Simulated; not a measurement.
# Single-point calculation of SrMoO$_{4}$

- system: SrMoO$_{4}$ (12 atoms in the cell)
- method: DFT PBEsol, scalar-relativistic, plane waves, PAW, no spin polarisation

The structure derives from a Materials Project entry. Figures and captions count atoms from 1; the log counts them from 0 in places.

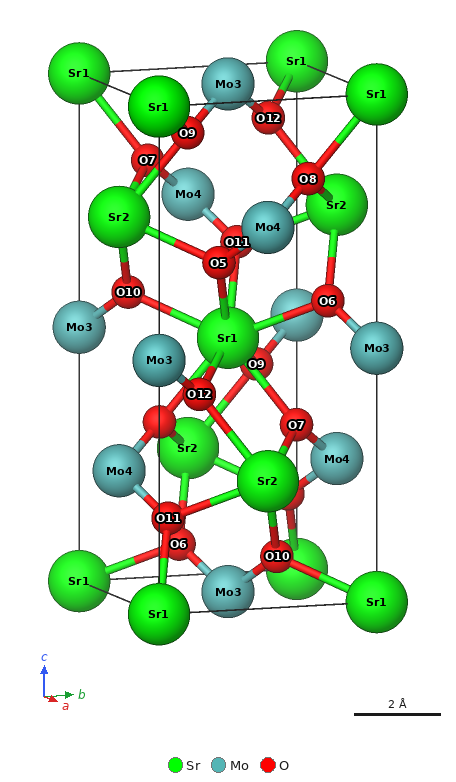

*The structure (ball-and-stick view of the cell 2 times as large as that of the calculation, set on its symmetry axes, seen slightly off an axis; atoms are numbered from 1 in the order of the input).*

Near neighbours in the crystal (not all of them lie inside the picture): Sr has 8 O at 2.58 to 2.61 Å; Mo has 4 O at 1.77 Å; O has 1 Mo at 1.77 Å and 2 Sr at 2.58 to 2.61 Å.

## Input file
```yaml
crystal:
  lattice:
    - [-2.7041664606, 2.7041664606, 5.9904487099]
    - [2.7041664606, -2.7041664606, 5.9904487099]
    - [2.7041664606, 2.7041664606, -5.9904487099]
  atoms:
    - { symbol: Sr, position: [0.0, 0.0, 0.0] }
    - { symbol: Sr, position: [0.75, 0.25, 0.5] }
    - { symbol: Mo, position: [0.5, 0.5, 0.0] }
    - { symbol: Mo, position: [0.25, 0.75, 0.5] }
    - { symbol: O, position: [0.03036182, 0.43255632, 0.12585917] }
    - { symbol: O, position: [0.44330285, 0.34549735, 0.62585917] }
    - { symbol: O, position: [0.09549735, 0.96963818, 0.4021945] }
    - { symbol: O, position: [0.56744368, 0.69330285, 0.5978055] }
    - { symbol: O, position: [0.18255632, 0.55669715, 0.9021945] }
    - { symbol: O, position: [0.71963818, 0.81744368, 0.37414083] }
    - { symbol: O, position: [0.30669715, 0.90450265, 0.87414083] }
    - { symbol: O, position: [0.65450265, 0.28036182, 0.0978055] }
basis:
  ecutwfc: 420
kpoints:
  mp_grid: { grid: [6, 6, 6] }
hamiltonian:
  xc: pbesol
scf:
  occupations: { method: gaussian, width: 0.1 }
output:
  forces: true
  stress: true
  eigenvalues: true
```

Machine: 8 threads of Arm Neoverse V1, 24 GiB of memory available, shared host.

Launch command:
```bash
dft run input.yaml --threads 8 --pin off --max-ram 14336MiB --backend cpu --events-out ev --progress --plain --runs-dir out
```

## Log
```
Engine: dft, aarch64-unknown-linux-gnu
Pseudopotentials: kind: paw
Pseudopotential: Sr, paw, valence charge 10, recommended cutoff 420 eV (normal), Sr.paw
Pseudopotential: Mo, paw, valence charge 14, recommended cutoff 420 eV (normal), Mo.paw
Pseudopotential: O, paw, valence charge 6, recommended cutoff 420 eV (normal), O.paw
Functional definition: PBEsol
  exchange = pbesol_x
  correlation = pbesol_c
Crystal: 12 atoms, lattice volume = 175.221 Å³
Basis set: ecut = 420 eV, 3429 PW (Γ), exchange–correlation on 96×96×96 points (8 copies of the dense FFT grid, shifted against one another)
Bands: 60, of which v1, the nominal top of the filled ones, is band 48 counted from 1 (47 counted from 0)
Symmetry: 8 space group operations
Space group: I41/a (ITA 88), of the structure as read, at distance tolerance 5.6e-5 Å
k-points: 36 of 216
Non-local potential: Sr, projectors of the file, l = 0: 3, l = 1: 2, l = 2: 2
Non-local potential: Mo, projectors of the file, l = 0: 3, l = 1: 2, l = 2: 2, l = 3: 1
Non-local potential: O, projectors of the file, l = 0: 2, l = 1: 2, l = 2: 1
PAW form: soft (Blöchl's): semilocal exchange-correlation on the pseudo side does not see the compensation charge
PAW frozen core: Sr, regenerated for the run's functional, and the local potential with it (the file was generated under x = pbe(κ = 0.804, μ = 0.2195149727645171), c = pbe(β = 0.06672455060314922))
PAW frozen core: Mo, regenerated for the run's functional, and the local potential with it (the file was generated under x = pbe(κ = 0.804, μ = 0.2195149727645171), c = pbe(β = 0.06672455060314922))
PAW frozen core: O, regenerated for the run's functional, and the local potential with it (the file was generated under x = pbe(κ = 0.804, μ = 0.2195149727645171), c = pbe(β = 0.06672455060314922))
PAW one-centre angular grid: Sr, 110 points (default); XC on 64 Gauss nodes
PAW one-centre angular grid: Mo, 590 points (default); XC on 64 Gauss nodes
PAW one-centre angular grid: O, 110 points (default); XC on 64 Gauss nodes
Initial density: superposition of atomic densities (neutral atoms: chi_scale 0, normalization atom), corrected by the library's trained network
Initial wavefunctions: pseudopotential atomic-orbital guess
Functional: x = pbesol(κ = 0.804, μ = 0.12345679012345678), c = pbesol(β = 0.046)
SCF iter   1: F=—  HF=-21276.975218 eV  |F-HF|=—  |Δ(HF+E_count)|=         —  Δρ=1.44e-2  dr2=3.16e-1  ethr=1.77e-3  ⟨swp⟩=9.6  Hψ=10499  notcnv=0
preconditioner: auto → Resta (q_TF=auto, 2.468 Å⁻¹)  ε∞=4.8  [insulator: Δε(μ)=3.622 eV  Ē_g=12.539 eV  σ=0.100 eV  W_gap=1.00  n_scr=36 (ndim 8)  ℏωp=24.5 eV  f_vac=0.052  D(μ)=0.00/eV (n_scr^D=0)  ε∞_Penn≈4.8]
SCF iter   2: F=—  HF=-21276.925192 eV  |F-HF|=—  |Δ(HF+E_count)|=   5.00e-2  Δρ=6.31e-3  dr2=9.50e-2  ethr=3.29e-4  ⟨swp⟩=2.0  Hψ=3837  notcnv=0  defer=287
SCF iter   3: F=—  HF=-21276.909416 eV  |F-HF|=—  |Δ(HF+E_count)|=   1.58e-2  Δρ=1.54e-3  dr2=4.94e-3  ethr=9.89e-5  ⟨swp⟩=2.4  Hψ=2846  notcnv=0  defer=215
automatic band count: iteration 3 solves 58 bands in place of 60: the levels show a gap, and the empty bands left out lie too high to hold charge; the band table lists the bands solved (type scf.n_extra_bands for more)
SCF iter   4: F=—  HF=-21276.908828 eV  |F-HF|=—  |Δ(HF+E_count)|=   5.88e-4  Δρ=4.57e-4  dr2=3.13e-4  ethr=5.15e-6  ⟨swp⟩=2.0  Hψ=2736  notcnv=0  defer=107
automatic band count: iteration 4 solves 55 bands in place of 58: the levels show a gap, and the empty bands left out lie too high to hold charge; the band table lists the bands solved (type scf.n_extra_bands for more)
SCF iter   5: F=—  HF=-21276.908965 eV  |F-HF|=—  |Δ(HF+E_count)|=   1.36e-4  Δρ=1.28e-4  dr2=6.33e-5  ethr=3.26e-7  ⟨swp⟩=2.8  Hψ=3526  notcnv=0  defer=107
SCF iter   6: F=—  HF=-21276.908777 eV  |F-HF|=—  |Δ(HF+E_count)|=   1.88e-4  Δρ=3.37e-5  dr2=3.23e-6  ethr=6.60e-8  ⟨swp⟩=2.0  Hψ=2249  notcnv=0  defer=107
SCF iter   7: F=-21276.908780 eV  HF=-21276.908780 eV  |F-HF|=9.20e-8  |Δ(HF+E_count)|=   2.68e-6  Δρ=5.11e-6  dr2=5.50e-8  ethr=1.04e-10  ⟨swp⟩=10.1  Hψ=10753  notcnv=0
SCF 1 converged in 7 iterations: F = -21276.908780 eV  dr2 = 5.50e-8
  greatest PAW one-centre occupation: 0.999 electrons in one spin orbital (limit 2), on the Mo atom at site 3 (counted from 0), in its partial waves of l = 0
```

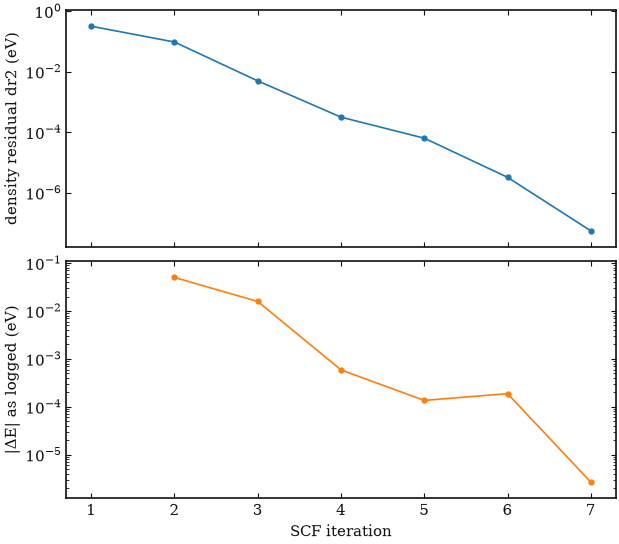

*Convergence of the self-consistent field: density residual dr2 and size of the energy change against the SCF iteration.*

The residual falls at every step.

```
SCF converged after 7 iterations
Free energy (F): -21276.908780 eV
Harris-Foulkes:  -21276.908780 eV  (|F-HF|=9.20e-8)
Internal energy: -21276.908780 eV  (E = F + TS)
E sigma→0 (E₀):  -21276.908780 eV
Fermi energy:    8.107472 eV
--- Per-component energies (eV) ---
  E_band       = -709.053020
  E_kinetic    = 2761.545295
  E_local      = -7197.001417  (includes V_loc(G=0)·N_el)
  E_nonlocal   = 1078.422540
  E_hartree    = 2413.199162
  E_xc         = -1287.367740
  E_vxc        = -1522.682933  (∫ρ·V_xc dr)
  E_paw        = -12792.389701  (= ΣΔE_a)
  E_vpaw       = -655.755101  (= ΣTr[D̂ρ^β])
  E_aug_tail   = 0.019823  (compensation charges beyond the density's cutoff)
  E_ewald      = -6254.306339
  E_core_change = 0.969597  (= ΣΔE_core)
  E_smearing   = -0.000000  (= −TS)
  E_closure    = 0.000000  (closes the sum)
  Σ components = -21276.908780   (vs F -21276.908780, Δ=0.00e0)
--- Forces (eV/Å), atoms counted from 1 ---
  atom   1  Sr    -0.00000000    -0.00000000    -0.00000000
  atom   2  Sr     0.00000000    -0.00000000     0.00000000
  atom   3  Mo    -0.00000000    -0.00000000    -0.00000000
  atom   4  Mo     0.00000000    -0.00000000     0.00000000
  atom   5  O     -0.16416388    -0.07444870    -0.11859131
  atom   6  O     -0.16416388    -0.07444870     0.11859131
  atom   7  O      0.07444870    -0.16416388     0.11859131
  atom   8  O     -0.07444870     0.16416388     0.11859131
  atom   9  O      0.07444870    -0.16416388    -0.11859131
  atom  10  O      0.16416388     0.07444870     0.11859131
  atom  11  O      0.16416388     0.07444870    -0.11859131
  atom  12  O     -0.07444870     0.16416388    -0.11859131
  max |Σ_I F_I| component: 1.39e-17 eV/Å
--- Stress (GPa, compression-positive) ---
       -0.358518      -0.000000       0.000000
        0.000000      -0.358518       0.000000
        0.000000       0.000000      -0.443272
  P = ⅓ Tr σ = -0.3868 GPa (-3.868 kbar)
--- Band table (eV; the first three rows and the last of 36) ---
  k-point 0: bands = ["-54.3094", "-54.3083", "-28.6766", "-28.6766", "-28.6724", "-28.6724", "-28.6424", "-28.6220", "-25.4056", "-25.3745", "-10.3026", "-10.0687", "-9.7454", "-9.7454", "-9.6152", "-9.6050", "-9.5653", "-9.5653", "-7.3404", "-7.3404", "-7.3340", "-7.1951", "-7.1951", "-7.1224", "2.0223", "2.2774", "2.2774", "2.3526", "2.3960", "2.7183", "3.1423", "3.1423", "3.1493", "3.1938", "3.7220", "3.9612", "4.6859", "4.7665", "4.7665", "5.0983", "5.2573", "5.2573", "5.3592", "5.3592", "5.5038", "5.9316", "6.2252", "6.2252", "9.9879", "10.3182", "10.6317", "10.6701", "11.9864", "11.9864", "12.0142"]
  k-point 1: bands = ["-54.3093", "-54.3083", "-28.6767", "-28.6764", "-28.6731", "-28.6728", "-28.6406", "-28.6231", "-25.4031", "-25.3764", "-10.3328", "-10.0402", "-9.7806", "-9.7349", "-9.6628", "-9.6492", "-9.5813", "-9.4286", "-7.3926", "-7.3282", "-7.2584", "-7.2540", "-7.2122", "-7.0806", "2.0229", "2.1278", "2.2995", "2.4724", "2.6473", "2.7323", "2.8752", "3.1051", "3.1394", "3.2341", "3.8670", "3.9876", "4.5205", "4.6660", "4.7660", "5.2134", "5.2254", "5.2839", "5.2843", "5.4320", "5.6669", "5.9068", "6.0137", "6.1589", "10.1166", "10.3968", "10.5738", "10.7527", "11.9104", "11.9883", "12.2485"]
  k-point 2: bands = ["-54.3091", "-54.3085", "-28.6766", "-28.6758", "-28.6747", "-28.6738", "-28.6362", "-28.6263", "-25.3970", "-25.3819", "-10.2638", "-9.9607", "-9.8618", "-9.7569", "-9.6939", "-9.6769", "-9.5720", "-9.4534", "-7.4102", "-7.3330", "-7.3015", "-7.2467", "-7.1654", "-7.0551", "2.0508", "2.2694", "2.3299", "2.4210", "2.6330", "2.7747", "2.8923", "3.0702", "3.1537", "3.2711", "3.7913", "4.2087", "4.5377", "4.6475", "4.6830", "5.0900", "5.1644", "5.2713", "5.4210", "5.5562", "5.6008", "5.7938", "5.8999", "6.0059", "10.2431", "10.4045", "10.5760", "10.7905", "11.7551", "11.9064", "12.1701"]
  k-point 35: bands = ["-54.3088", "-54.3088", "-28.6801", "-28.6801", "-28.6688", "-28.6688", "-28.6323", "-28.6323", "-25.3899", "-25.3899", "-10.2564", "-10.2564", "-9.8455", "-9.8455", "-9.5218", "-9.5218", "-9.4302", "-9.4302", "-7.4857", "-7.4857", "-7.2439", "-7.2439", "-7.0897", "-7.0897", "2.1639", "2.1639", "2.5059", "2.5059", "2.5086", "2.5086", "2.9090", "2.9090", "3.0287", "3.0287", "4.3300", "4.3300", "4.5000", "4.5000", "4.5539", "4.5539", "5.1427", "5.1427", "5.7963", "5.7963", "5.8538", "5.8538", "6.1481", "6.1481", "10.1469", "10.1469", "10.3667", "10.3667", "11.8313", "11.8313", "12.6998"]
```

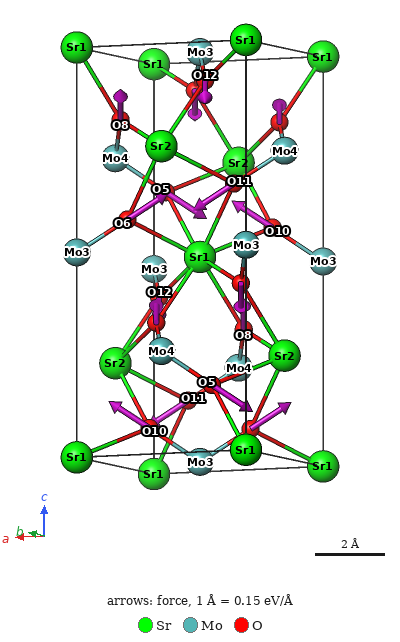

*Forces on the atoms as pink arrows (ball-and-stick view of the cell 2 times as large as that of the calculation, set on its symmetry axes, seen at an oblique angle; atoms are numbered from 1 in the order of the input).*

The largest act on all 8 O atoms (0.22 eV/Å). The geometry is not a stationary point of this energy.

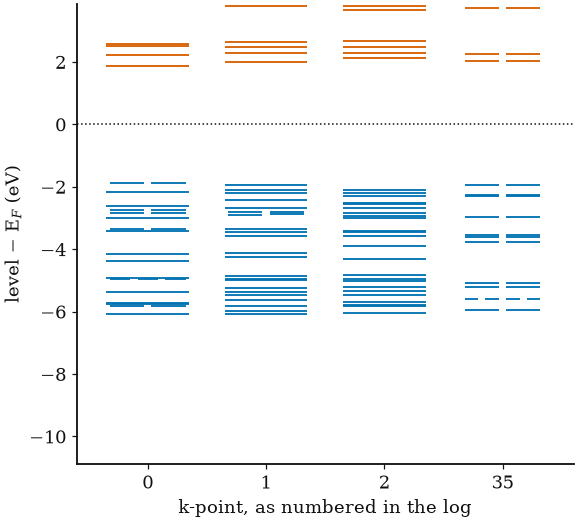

*Kohn–Sham levels near the Fermi level (dotted) at the few k-points that the log prints; levels within 0.02 eV of each other stand side by side.*

Among these points the highest filled and lowest empty levels are 3.76 eV apart, which is the gap on the mesh.

## Results in brief

```csv
quantity,value
outcome,converged
space group (tolerance 0.01 Å),I4₁/a (88)
electrons treated,96
free energy,−21276.9088 eV
Fermi energy,8.107 eV
gap on the k-point mesh,3.76 eV
pressure,−0.39 GPa
largest force (length of the vector),0.216 eV/Å
wall time,3.1 s (CPU time 23 s)
peak memory,0.92 GiB
```
